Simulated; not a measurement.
**A Fermi-surface study of TiAgHg₂ (P4/mmm)**

Input

```yaml
crystal:
  lattice:
    - [4.15, 0.0, 0.0]
    - [0.0, 4.15, 0.0]
    - [0.0, 0.0, 4.06]
  atoms:
    - { symbol: Ti, position: [0.5, 0.5, 0.0] }
    - { symbol: Ag, position: [0.0, 0.0, 0.0] }
    - { symbol: Hg, position: [0.0, 0.5, 0.5] }
    - { symbol: Hg, position: [0.5, 0.0, 0.5] }
basis:
  ecutwfc: 420
kpoints:
  mp_grid: { grid: [10, 10, 10] }
hamiltonian:
  xc: pbesol
  pseudopotentials: { kind: paw_fr }
scf:
  occupations: { method: gaussian, width: 0.05 }
output:
  forces: true
  eigenvalues: true
  eigenstates:
    nscf_kmesh: { grid: [16, 16, 16] }
    top_band: c12
    de_dk: true
    localisation: true
  stress: true
checkpoint:
  write: ck
  compress: false
  write_wavefunctions: false
  write_every: 100000
magnetization:
  noncollinear: true
  spin_orbit: true
```

Launched as:

```sh
dft run input.yaml --threads 1 --pin off --max-ram 3072MiB --backend cpu --events-out ev --progress --plain --runs-dir out
```

These are results of an electronic-structure code, DFT PBEsol, spin-orbit coupling, plane waves, PAW; levels and slopes on a dense k mesh at the converged density, not measurements. Non-magnetic. With an inversion centre and no moment every band is doubly degenerate; a pair is shown and named once. Mesh 16×16×16, interpolated with the band slopes. The geometry was not relaxed (residual pressure 6 GPa).

Part 1: The sheets

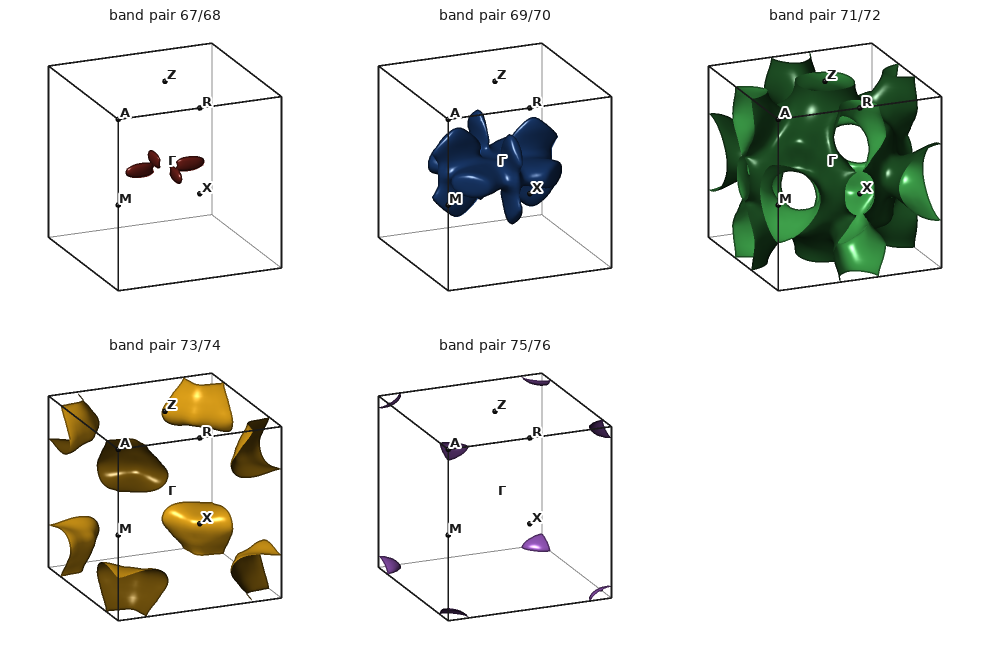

The figure shows the computed Fermi surface of this crystal. Each panel holds one band. The brighter face of a sheet looks towards empty states.

**Summarise the topology of this Fermi surface.**

Five doubly degenerate bands cross the Fermi level; this is a three-dimensional metal.

Band pair 67/68: specks under 0.04 % of the zone, which the mesh doesn't resolve and which may come from the interpolation.
Band pair 69/70: one hole pocket centred at Γ (5.8 % of the zone).
Band pair 71/72: an open network that joins neighbouring zones in all directions (the band is filled at A and empty at Γ, Z, M, R and X).
Band pair 73/74: one electron pocket centred at A (10 % of the zone).
Band pair 75/76: one electron pocket centred at A (0.40 % of the zone).
A pocket cut by a face of the zone is counted once with the part on the opposite face.
The shape of the surface of band pair 67/68 and band pair 69/70 changes its kind within 0.04 eV of this level, so small parts may appear, vanish, join or separate.

**What does the calculation give for N(E_F) and the Drude plasma frequency?**

The density of states at the Fermi level is 5.4 states/eV per primitive cell. The intraband plasma frequencies along the cartesian axes x, y and z of the cell as given are 3.5, 3.5 and 4.2 eV.

Part 2: Quantum oscillations

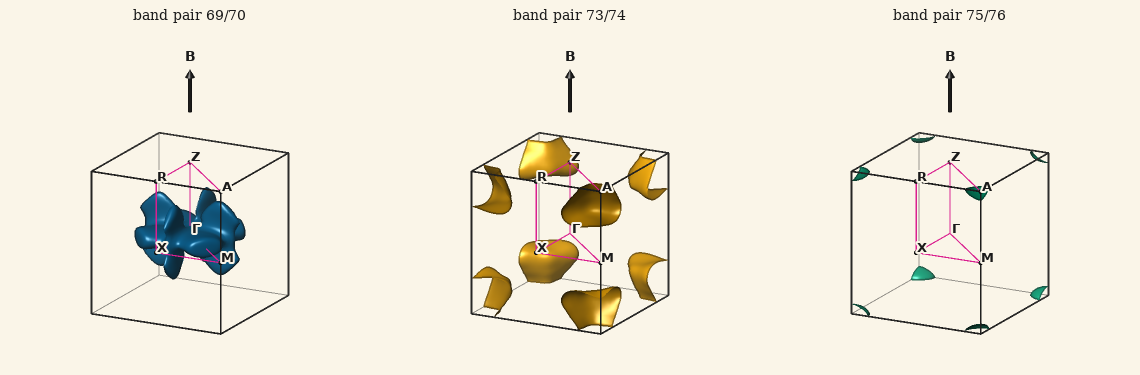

Bands of this crystal with a closed pocket at the Fermi level (other bands may have more); the arrow B points along [001]. Each panel holds one band. The brighter face of a sheet looks towards empty states. Conventional cell: a = 4.15 Å, b = 4.15 Å, c = 4.06 Å, α = 90.00°, β = 90.00°, γ = 90.00°.

**Estimate the largest cross-section normal to [001], and the quantum-oscillation frequency for a field along [001], of the pocket of band pair 69/70 at Γ, the pocket of band pair 73/74 at A and the pocket of band pair 75/76 at A.**

The hole pocket of band pair 69/70 at Γ: about 0.86 Å⁻², so F = ħA/2πe ≈ 9.0 kT; it holds 0.12 holes per cell. The electron pocket of band pair 73/74 at A: about 0.57 Å⁻², so F = ħA/2πe ≈ 5.9 kT; it holds 0.20 electrons per cell. The electron pocket of band pair 75/76 at A: about 0.11 Å⁻², so F = ħA/2πe ≈ 1.1 kT; it holds 0.0081 electrons per cell.

Part 3: Cuts and bands

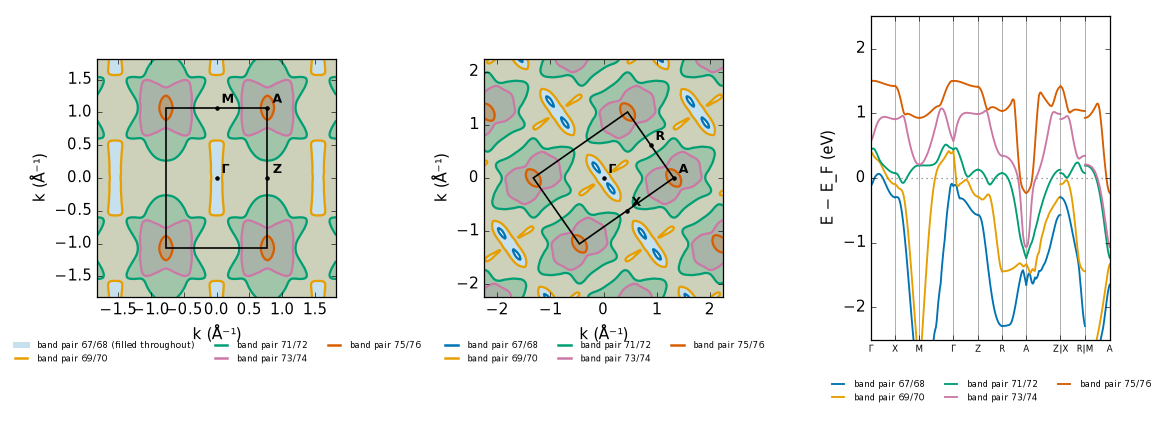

This crystal: cuts through the Fermi surface in the plane through Γ, Z and M and the plane through Γ, A and R, filled states shaded, and the bands that cross the Fermi level.

**Give each band's level at the labelled points, in eV from the Fermi level.**

| band | Γ | Z | M | A | R | X |
| --- | --- | --- | --- | --- | --- | --- |
| band pair 67/68 | −0.12 | −0.57 | below | −1.65 | −2.29 | −0.30 |
| band pair 69/70 | +0.41 | −0.29 | below | −1.34 | −1.44 | −0.10 |
| band pair 71/72 | +0.44 | +0.13 | +0.19 | −1.23 | +0.07 | +0.08 |
| band pair 73/74 | +0.58 | +0.99 | +0.21 | −1.07 | +0.34 | +0.91 |
| band pair 75/76 | +1.50 | +1.41 | +0.93 | −0.23 | +1.03 | +1.42 |

Negative values are filled states; "above" and "below" lie outside the plotted window.

Part 4: Weight on the atoms

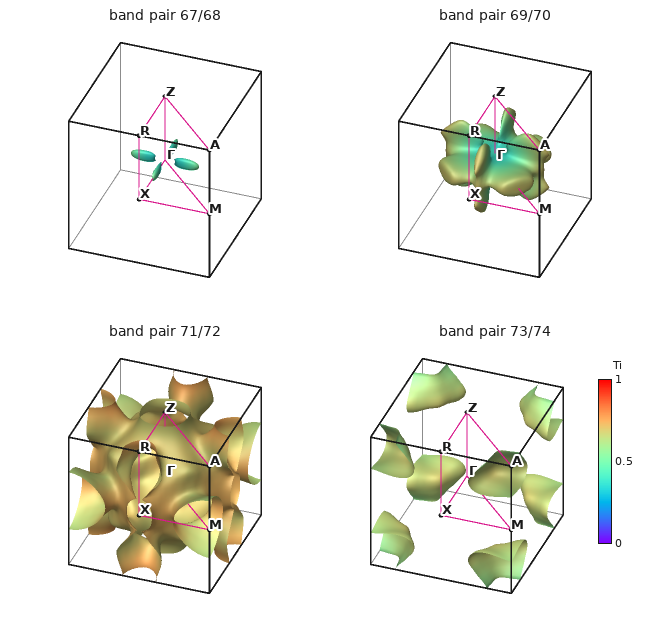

Fermi surface of this crystal (the four sheets of greatest area among five bands), coloured by the weight of the states on Ti (Voronoi cells).

**How much Ti character do the sheets have, and what else?**

Band pair 67/68: Ti (43 %), Hg (38 %) and Ag (19 %). Band pair 69/70: Ti (60 %), Hg (26 %) and Ag (13 %). Band pair 71/72: Ti (71 %), Hg (19 %) and Ag (10 %). Band pair 73/74: Ti (64 %), Hg (21 %) and Ag (15 %).

Necks and pockets thinner than about two mesh steps aren't resolved, so separate pockets may in truth be joined.

Time for the whole run: 26 min on 1 thread of Arm Neoverse N1, on a shared host, peak memory 2 GiB.
